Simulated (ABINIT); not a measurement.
# Selenium (P3_121, 3 atoms a cell): a self-consistent loop beyond G0W0, cycle by cycle

How far does self-consistency move the gap of Selenium (P3_121, 3 atoms a cell)?

Main program and level: ABINIT 10.8.3; PBE and many-body steps on it, plane waves.

**What was measured.**

- Gap 1.68 eV: quasiparticle gap from dI/dV; STS; 78 K; film (ultrathin trigonal Se film on Te film) (“Selenium / Tellurium Two-Dimensional Structures: from Isovalent Se Dopants in Te to Atomically Thin Se Films”, 2023, arxiv:2307.02723).

- Gap 1.95 ± 0.04 eV: optical gap from Tauc plot, consistent with EQE derivative; UV-vis absorption; film (evaporated film annealed at 200 C for 2 min) (“Ultrathin high band gap solar cells with improved efficiencies from the world’s oldest photovoltaic material”, 2017, pmc:5613033).

Report form: the programs' logs are mostly left out.

### Step 1. The structure

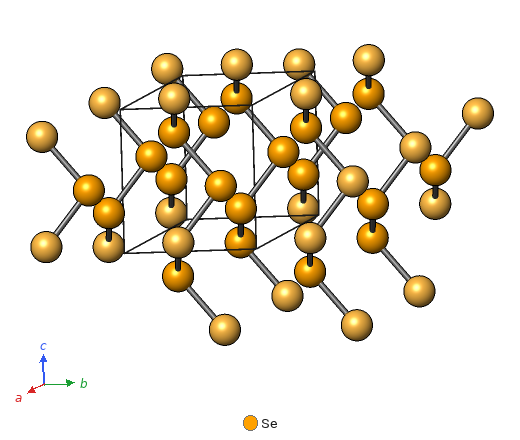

The cell as given, slightly off an axis (selenium orange). 2×2×1 cells are drawn. Some periodic images of atoms are drawn too.

The cell and positions come from the Crystallography Open Database and are kept as given unless a step says otherwise.

### Step 2. Empty states on the mesh, 3×3×2 mesh, 90 bands

This step: ABINIT 10.8.3; DFT, PBE, plane waves, norm-conserving pseudopotentials.

The sums over transitions need many empty states on a uniform mesh; this step solves for them.

Input file run.abi:

```
acell 3*1.0 Angstrom
rprim 
  4.366199999998 0.000000000000 0.000000000000
  -2.183099999999 3.781240118002 0.000000000000
  0.000000000000 0.000000000000 4.953600000000
ntypat 1
znucl 34
natom 3
typat 1 1 1
xred 
  0.225400000000 0.000000000000 0.333333333333
  0.000000000000 0.225400000000 0.666666666667
  0.774600000000 0.774600000000 -0.000000000000
pp_dirpath "pseudos"
pseudos "Se.upf"
ecut 48
ngkpt 3 3 2
nshiftk 1
shiftk 0 0 0
kptopt 1
chksymbreak 0
iscf -2
irdden 1
istwfk *1
nband 90
nbdbuf 8
tolwfr 1e-09
nstep 60
prtvol 0
indata_prefix "in"
outdata_prefix "out"
tmpdata_prefix "tmp"
```

Started as:

```bash
$ OMP_NUM_THREADS=1 mpirun -n 4 abinit run.abi > log
```

The job ended after 31 s (4 MPI ranks of Arm Neoverse V2, shared host; peak memory 0.39 GiB; 2.1 min of CPU time).

Numbers from this step:

```yaml
gap: 1.261 eV
k_of_the_valence_top: 0.3333, 0.3333, 0.5
k_of_the_conduction_bottom: 0.3333, 0.3333, 0.5
least_direct_gap: 1.261 eV
k_points_computed: 6
lowest_point_of_the_top_converged_band_above_the_valence_top: 34.03 eV
```

On this mesh the gap is 1.261 eV.

The density comes from a self-consistent run that is not shown.

### Step 3. Screening, 3×3×2 mesh, 82 bands, screening to 87.1 eV

The RPA dielectric matrix is built and inverted for each q.

This step: RPA screening on PBE, plane waves, norm-conserving pseudopotentials.

Edit run.abi of step 2 so:

```diff
@@ -21,10 +21,11 @@
 chksymbreak 0
-iscf -2
-irdden 1
 istwfk *1
-nband 90
-nbdbuf 8
-tolwfr 1e-09
-nstep 60
-prtvol 0
+occopt 1
+irdwfk 1
+optdriver 3
+nband 82
+ecuteps 3.2
+inclvkb 2
+awtr 1
+symchi 1
 indata_prefix "in"
```

Wall time 29 s (4 MPI ranks); peak memory 1.6 GiB; 1.9 min of CPU time.

Numbers from this step:

```yaml
eps_infinity_with_local_fields_on_this_mesh_along_the_program_s_q_direction: 15.72
the_same_without_local_fields: 17.86
plasma_frequency: 34.84 eV
plane_waves_in_the_screening_matrix: 157
```

Local fields lower ε∞ by 12 %. On a Γ-centred mesh this coarse the value itself is usually too large, while a short band sum pulls it down.

### Step 4. G0W0

The self-energy is evaluated for the states that the input lists, and the levels follow from it, in one-shot runs by the linearised quasiparticle equation.

This step: G0W0 on PBE, plane waves, norm-conserving pseudopotentials.

Edit run.abi of step 3 so:

```diff
@@ -24,8 +24,17 @@
 irdwfk 1
-optdriver 3
+optdriver 4
 nband 82
+gwcalctyp 0
+ecutsigx 48
+symsigma 1
+nkptgw 2
+kptgw 
+  0.3333333333 0.3333333333 0.5000000000
+  0.0000000000 0.0000000000 0.0000000000
+bdgw 
+  35 39
+  34 38
 ecuteps 3.2
-inclvkb 2
-awtr 1
-symchi 1
+irdscr 1
+ppmodel 1
 indata_prefix "in"
```

It took 5.1 s on 4 MPI ranks; peak memory 1 GiB; 20 s of CPU time.

Numbers from this step:

* G0W0 gap on the points computed: 1.904 eV
* starting gap on the mesh: 1.261 eV
* k of the valence top: 0.3333, 0.3333, 0.5
* k of the conduction bottom: 0.3333, 0.3333, 0.5
* Z at the valence top: 0.784
* Z at the conduction bottom: 0.789
* least direct G0W0 gap on the computed points: 1.904 eV

The gap on the mesh goes from 1.26 eV to 1.90 eV, a correction of +0.64 eV.

### Step 5. QSGW, cycle 1

This step: QSGW on PBE, plane waves, norm-conserving pseudopotentials.

Edit run.abi of step 4 so:

```diff
@@ -26,12 +26,20 @@
 nband 82
-gwcalctyp 0
+gwcalctyp 28
 ecutsigx 48
-symsigma 1
-nkptgw 2
+symsigma 0
+nkptgw 6
 kptgw 
+  0.0000000000 0.0000000000 0.0000000000
+  0.3333333333 0.0000000000 0.0000000000
+  0.3333333333 0.3333333333 0.0000000000
+  0.0000000000 0.0000000000 0.5000000000
+  0.3333333333 0.0000000000 0.5000000000
   0.3333333333 0.3333333333 0.5000000000
-  0.0000000000 0.0000000000 0.0000000000
 bdgw 
-  35 39
-  34 38
+  31 53
+  31 53
+  31 53
+  31 53
+  31 53
+  31 53
 ecuteps 3.2
@@ -39,2 +47,3 @@
 ppmodel 1
+rhoqpmix 0.3
 indata_prefix "in"
```

The job ended after 80 s (4 MPI ranks; peak memory 2.5 GiB; 5.3 min of CPU time).

Numbers from this step:

```yaml
quasiparticle_gap_on_the_mesh: 1.939 eV
gap_of_the_density_functional_on_the_mesh: 1.261 eV
k_of_the_valence_top: 0.3333, 0.3333, 0.5
k_of_the_conduction_bottom: 0, 0, 0.5
z_at_the_valence_top: 1
z_at_the_conduction_bottom: 1
least_direct_quasiparticle_gap_on_the_computed_points: 2.046 eV
```

Against G0W0 in ABINIT (3×3×2 mesh, 82 bands, screening to 87.1 eV, Godby-Needs plasmon pole), the gap moves by +0.035 eV.

### Step 6. Screening, 3×3×2 mesh, 82 bands, screening to 87.1 eV

This step: RPA screening on PBE, plane waves, norm-conserving pseudopotentials.

Input file run.abi:

```
acell 3*1.0 Angstrom
rprim 
  4.366199999998 0.000000000000 0.000000000000
  -2.183099999999 3.781240118002 0.000000000000
  0.000000000000 0.000000000000 4.953600000000
ntypat 1
znucl 34
natom 3
typat 1 1 1
xred 
  0.225400000000 0.000000000000 0.333333333333
  0.000000000000 0.225400000000 0.666666666667
  0.774600000000 0.774600000000 -0.000000000000
pp_dirpath "pseudos"
pseudos "Se.upf"
ecut 48
ngkpt 3 3 2
nshiftk 1
shiftk 0 0 0
kptopt 1
chksymbreak 0
istwfk *1
occopt 1
irdwfk 1
optdriver 3
nband 82
ecuteps 3.2
inclvkb 2
awtr 1
symchi 1
gwcalctyp 28
mbpt_sciss 0.911 eV
nqptdm 1
qptdm 
  0 0 0
indata_prefix "in"
outdata_prefix "out"
tmpdata_prefix "tmp"
```

It took 12 s on 4 MPI ranks; peak memory 1.4 GiB.

Numbers from this step:

| Property | Result |
| --- | --- |
| ε∞ with local fields, on this mesh, along the program's q direction | 11.79 |
| the same without local fields | 13.30 |
| plasma frequency | 34.84 eV |
| plane waves in the screening matrix | 157 |

This screening uses the functional's bands under a rigid shift, the mean opening of the cycle before.

### Step 7. Screening, 3×3×2 mesh, 82 bands, screening to 87.1 eV

This step: RPA screening on PBE from quasiparticle energies and orbitals, plane waves, norm-conserving pseudopotentials.

Edit run.abi of step 6 so:

```diff
@@ -30,7 +30,11 @@
 symchi 1
+irdqps 1
 gwcalctyp 28
-mbpt_sciss 0.911 eV
-nqptdm 1
+nqptdm 5
 qptdm 
-  0 0 0
+  0.3333333333 0.0000000000 0.0000000000
+  0.3333333333 0.3333333333 0.0000000000
+  0.0000000000 0.0000000000 0.5000000000
+  0.3333333333 0.0000000000 0.5000000000
+  0.3333333333 0.3333333333 0.5000000000
 indata_prefix "in"
```

Input file mrgscr.stdin:

```
2
merged
q0_SCR
out_SCR
1
```

Started as:

```bash
$ OMP_NUM_THREADS=1 mpirun -n 4 abinit run.abi > log; mrgscr < mrgscr.stdin
```

It took 18 s on 4 MPI ranks; peak memory 1.4 GiB.

This step gave:

```
plasma frequency                    : 34.84 eV
plane waves in the screening matrix : 157
```

This screening reads the quasiparticle levels of the cycle before.

### Step 8. QSGW, cycle 2

The corrected levels of the last cycle go back in.

This step: QSGW on PBE, plane waves, norm-conserving pseudopotentials.

Edit run.abi of step 7 so:

```diff
@@ -24,12 +24,10 @@
 irdwfk 1
-optdriver 3
+optdriver 4
 nband 82
-ecuteps 3.2
-inclvkb 2
-awtr 1
-symchi 1
-irdqps 1
 gwcalctyp 28
-nqptdm 5
-qptdm 
+ecutsigx 48
+symsigma 0
+nkptgw 6
+kptgw 
+  0.0000000000 0.0000000000 0.0000000000
   0.3333333333 0.0000000000 0.0000000000
@@ -39,2 +37,14 @@
   0.3333333333 0.3333333333 0.5000000000
+bdgw 
+  31 53
+  31 53
+  31 53
+  31 53
+  31 53
+  31 53
+ecuteps 3.2
+irdscr 1
+ppmodel 1
+irdqps 1
+rhoqpmix 0.3
 indata_prefix "in"
```

Started as:

```bash
$ OMP_NUM_THREADS=1 mpirun -n 4 abinit run.abi > log
```

Run time: 81 s. Hardware: 4 MPI ranks; peak memory 2.5 GiB; 5.4 min of CPU time.

Numbers from this step:

```
quasiparticle gap on the mesh                         : 2.006 eV
gap of the density functional on the mesh             : 1.261 eV
k of the valence top                                  : 0.3333, 0.3333, 0.5
k of the conduction bottom                            : 0, 0, 0.5
least direct quasiparticle gap on the computed points : 2.087 eV
```

Against the cycle before, the gap moves by +0.067 eV.

### Step 9. Screening, 3×3×2 mesh, 82 bands, screening to 87.1 eV

This step: RPA screening on PBE, plane waves, norm-conserving pseudopotentials.

Input file run.abi:

```
acell 3*1.0 Angstrom
rprim 
  4.366199999998 0.000000000000 0.000000000000
  -2.183099999999 3.781240118002 0.000000000000
  0.000000000000 0.000000000000 4.953600000000
ntypat 1
znucl 34
natom 3
typat 1 1 1
xred 
  0.225400000000 0.000000000000 0.333333333333
  0.000000000000 0.225400000000 0.666666666667
  0.774600000000 0.774600000000 -0.000000000000
pp_dirpath "pseudos"
pseudos "Se.upf"
ecut 48
ngkpt 3 3 2
nshiftk 1
shiftk 0 0 0
kptopt 1
chksymbreak 0
istwfk *1
occopt 1
irdwfk 1
optdriver 3
nband 82
ecuteps 3.2
inclvkb 2
awtr 1
symchi 1
gwcalctyp 28
mbpt_sciss 0.972 eV
nqptdm 1
qptdm 
  0 0 0
indata_prefix "in"
outdata_prefix "out"
tmpdata_prefix "tmp"
```

Wall time 12 s (4 MPI ranks); peak memory 1.6 GiB; 49 s of CPU time.

Numbers from this step:

```
ε∞ with local fields, on this mesh, along the program's q direction : 11.62
the same without local fields                                       : 13.09
plasma frequency                                                    : 34.84 eV
plane waves in the screening matrix                                 : 157
```

This screening uses the functional's bands under a rigid shift, the mean opening of the cycle before.

### Step 10. Screening, 3×3×2 mesh, 82 bands, screening to 87.1 eV

This step: RPA screening on PBE from quasiparticle energies and orbitals, plane waves, norm-conserving pseudopotentials.

Edit run.abi of step 9 so:

```diff
@@ -30,7 +30,11 @@
 symchi 1
+irdqps 1
 gwcalctyp 28
-mbpt_sciss 0.972 eV
-nqptdm 1
+nqptdm 5
 qptdm 
-  0 0 0
+  0.3333333333 0.0000000000 0.0000000000
+  0.3333333333 0.3333333333 0.0000000000
+  0.0000000000 0.0000000000 0.5000000000
+  0.3333333333 0.0000000000 0.5000000000
+  0.3333333333 0.3333333333 0.5000000000
 indata_prefix "in"
```

mrgscr.stdin is that of step 7.

Started as:

```bash
$ OMP_NUM_THREADS=1 mpirun -n 4 abinit run.abi > log; mrgscr < mrgscr.stdin
```

Run time: 19 s. Hardware: 4 MPI ranks; peak memory 1.4 GiB.

This step gave:

```
plasma frequency                    : 34.84 eV
plane waves in the screening matrix : 157
```

This screening reads the quasiparticle levels of the cycle before.

### Step 11. QSGW, cycle 3

This step: QSGW on PBE, plane waves, norm-conserving pseudopotentials.

Edit run.abi of step 10 so:

```diff
@@ -24,12 +24,10 @@
 irdwfk 1
-optdriver 3
+optdriver 4
 nband 82
-ecuteps 3.2
-inclvkb 2
-awtr 1
-symchi 1
-irdqps 1
 gwcalctyp 28
-nqptdm 5
-qptdm 
+ecutsigx 48
+symsigma 0
+nkptgw 6
+kptgw 
+  0.0000000000 0.0000000000 0.0000000000
   0.3333333333 0.0000000000 0.0000000000
@@ -39,2 +37,14 @@
   0.3333333333 0.3333333333 0.5000000000
+bdgw 
+  31 53
+  31 53
+  31 53
+  31 53
+  31 53
+  31 53
+ecuteps 3.2
+irdscr 1
+ppmodel 1
+irdqps 1
+rhoqpmix 0.3
 indata_prefix "in"
```

Started as:

```bash
$ OMP_NUM_THREADS=1 mpirun -n 4 abinit run.abi > log
```

The job ended after 81 s (4 MPI ranks; peak memory 2.5 GiB; 5.4 min of CPU time).

This step gave:

- quasiparticle gap on the mesh: 2.062 eV
- gap of the density functional on the mesh: 1.261 eV
- k of the valence top: 0.3333, 0.3333, 0.5
- k of the conduction bottom: 0, 0, 0.5
- least direct quasiparticle gap on the computed points: 2.104 eV

Against the cycle before, the gap moves by +0.056 eV.

### Step 12. Screening, 3×3×2 mesh, 82 bands, screening to 87.1 eV

This step: RPA screening on PBE, plane waves, norm-conserving pseudopotentials.

Input file run.abi:

```
acell 3*1.0 Angstrom
rprim 
  4.366199999998 0.000000000000 0.000000000000
  -2.183099999999 3.781240118002 0.000000000000
  0.000000000000 0.000000000000 4.953600000000
ntypat 1
znucl 34
natom 3
typat 1 1 1
xred 
  0.225400000000 0.000000000000 0.333333333333
  0.000000000000 0.225400000000 0.666666666667
  0.774600000000 0.774600000000 -0.000000000000
pp_dirpath "pseudos"
pseudos "Se.upf"
ecut 48
ngkpt 3 3 2
nshiftk 1
shiftk 0 0 0
kptopt 1
chksymbreak 0
istwfk *1
occopt 1
irdwfk 1
optdriver 3
nband 82
ecuteps 3.2
inclvkb 2
awtr 1
symchi 1
gwcalctyp 28
mbpt_sciss 0.996 eV
nqptdm 1
qptdm 
  0 0 0
indata_prefix "in"
outdata_prefix "out"
tmpdata_prefix "tmp"
```

It took 12 s on 4 MPI ranks; peak memory 1.6 GiB.

This step gave:

* ε∞ with local fields, on this mesh, along the program's q direction: 11.55
* the same without local fields: 13.01
* plasma frequency: 34.84 eV
* plane waves in the screening matrix: 157

This screening uses the functional's bands under a rigid shift, the mean opening of the cycle before.

### Step 13. Screening, 3×3×2 mesh, 82 bands, screening to 87.1 eV

This step: RPA screening on PBE from quasiparticle energies and orbitals, plane waves, norm-conserving pseudopotentials.

Edit run.abi of step 12 so:

```diff
@@ -30,7 +30,11 @@
 symchi 1
+irdqps 1
 gwcalctyp 28
-mbpt_sciss 0.996 eV
-nqptdm 1
+nqptdm 5
 qptdm 
-  0 0 0
+  0.3333333333 0.0000000000 0.0000000000
+  0.3333333333 0.3333333333 0.0000000000
+  0.0000000000 0.0000000000 0.5000000000
+  0.3333333333 0.0000000000 0.5000000000
+  0.3333333333 0.3333333333 0.5000000000
 indata_prefix "in"
```

mrgscr.stdin is that of step 10.

Started as:

```bash
$ OMP_NUM_THREADS=1 mpirun -n 4 abinit run.abi > log; mrgscr < mrgscr.stdin
```

Wall time 19 s (4 MPI ranks); peak memory 1.4 GiB.

This step gave:

| Item | Value |
| --- | --- |
| plasma frequency | 34.84 eV |
| plane waves in the screening matrix | 157 |

This screening reads the quasiparticle levels of the cycle before.

### Step 14. QSGW, cycle 4

This step: QSGW on PBE, plane waves, norm-conserving pseudopotentials.

Edit run.abi of step 13 so:

```diff
@@ -24,12 +24,10 @@
 irdwfk 1
-optdriver 3
+optdriver 4
 nband 82
-ecuteps 3.2
-inclvkb 2
-awtr 1
-symchi 1
-irdqps 1
 gwcalctyp 28
-nqptdm 5
-qptdm 
+ecutsigx 48
+symsigma 0
+nkptgw 6
+kptgw 
+  0.0000000000 0.0000000000 0.0000000000
   0.3333333333 0.0000000000 0.0000000000
@@ -39,2 +37,14 @@
   0.3333333333 0.3333333333 0.5000000000
+bdgw 
+  31 53
+  31 53
+  31 53
+  31 53
+  31 53
+  31 53
+ecuteps 3.2
+irdscr 1
+ppmodel 1
+irdqps 1
+rhoqpmix 0.3
 indata_prefix "in"
```

Started as:

```bash
$ OMP_NUM_THREADS=1 mpirun -n 4 abinit run.abi > log
```

The job ended after 81 s (4 MPI ranks; peak memory 2.5 GiB; 5.4 min of CPU time).

Numbers from this step:

* quasiparticle gap on the mesh: 2.09 eV
* gap of the density functional on the mesh: 1.261 eV
* k of the valence top: 0.3333, 0.3333, 0.5
* k of the conduction bottom: 0, 0, 0.5
* least direct quasiparticle gap on the computed points: 2.113 eV

Against the cycle before, the gap moves by +0.028 eV.

### Step 15. Screening, 3×3×2 mesh, 82 bands, screening to 87.1 eV

This step: RPA screening on PBE, plane waves, norm-conserving pseudopotentials.

Input file run.abi:

```
acell 3*1.0 Angstrom
rprim 
  4.366199999998 0.000000000000 0.000000000000
  -2.183099999999 3.781240118002 0.000000000000
  0.000000000000 0.000000000000 4.953600000000
ntypat 1
znucl 34
natom 3
typat 1 1 1
xred 
  0.225400000000 0.000000000000 0.333333333333
  0.000000000000 0.225400000000 0.666666666667
  0.774600000000 0.774600000000 -0.000000000000
pp_dirpath "pseudos"
pseudos "Se.upf"
ecut 48
ngkpt 3 3 2
nshiftk 1
shiftk 0 0 0
kptopt 1
chksymbreak 0
istwfk *1
occopt 1
irdwfk 1
optdriver 3
nband 82
ecuteps 3.2
inclvkb 2
awtr 1
symchi 1
gwcalctyp 28
mbpt_sciss 1.012 eV
nqptdm 1
qptdm 
  0 0 0
indata_prefix "in"
outdata_prefix "out"
tmpdata_prefix "tmp"
```

Run time: 12 s. Hardware: 4 MPI ranks; peak memory 1.6 GiB.

This step gave:

- ε∞ with local fields, on this mesh, along the program's q direction: 11.50
- the same without local fields: 12.96
- plasma frequency: 34.84 eV
- plane waves in the screening matrix: 157

This screening uses the functional's bands under a rigid shift, the mean opening of the cycle before.

### Step 16. Screening, 3×3×2 mesh, 82 bands, screening to 87.1 eV

This step: RPA screening on PBE from quasiparticle energies and orbitals, plane waves, norm-conserving pseudopotentials.

Edit run.abi of step 15 so:

```diff
@@ -30,7 +30,11 @@
 symchi 1
+irdqps 1
 gwcalctyp 28
-mbpt_sciss 1.012 eV
-nqptdm 1
+nqptdm 5
 qptdm 
-  0 0 0
+  0.3333333333 0.0000000000 0.0000000000
+  0.3333333333 0.3333333333 0.0000000000
+  0.0000000000 0.0000000000 0.5000000000
+  0.3333333333 0.0000000000 0.5000000000
+  0.3333333333 0.3333333333 0.5000000000
 indata_prefix "in"
```

mrgscr.stdin is that of step 13.

Started as:

```bash
$ OMP_NUM_THREADS=1 mpirun -n 4 abinit run.abi > log; mrgscr < mrgscr.stdin
```

Wall time 19 s (4 MPI ranks); peak memory 1.4 GiB; 74 s of CPU time.

This step gave:

* plasma frequency: 34.84 eV
* plane waves in the screening matrix: 157

This screening reads the quasiparticle levels of the cycle before.

(Continued in part 2 of 2.)

[Paths, hosts, dates, memory and timing lines, banners, echoed tables and standing remarks are left out of the program output.]

[Logs are printed without paths, hosts, clocks, repeated set-up lines and the standing remarks that a program may print on its own settings, such as how far it seeks lower states.]

[Runs of the session that timed out or met a known fault of the program may be left out.]

[Hosts, paths, dates, database ids (printed as entryN), source tags and the programs' standing remarks are cut or masked in the printed files.]

[G0W0 gaps are taken among the corrected bands and points alone; a level outside them can change the order at an edge.]

[Where the unnamed code stands beside ABINIT at settings called matched, ABINIT's density can come from a denser mesh and the files from another edition; pairs whose starting gaps differed by over 0.03 eV were left out, so agreement reads better than it is.]
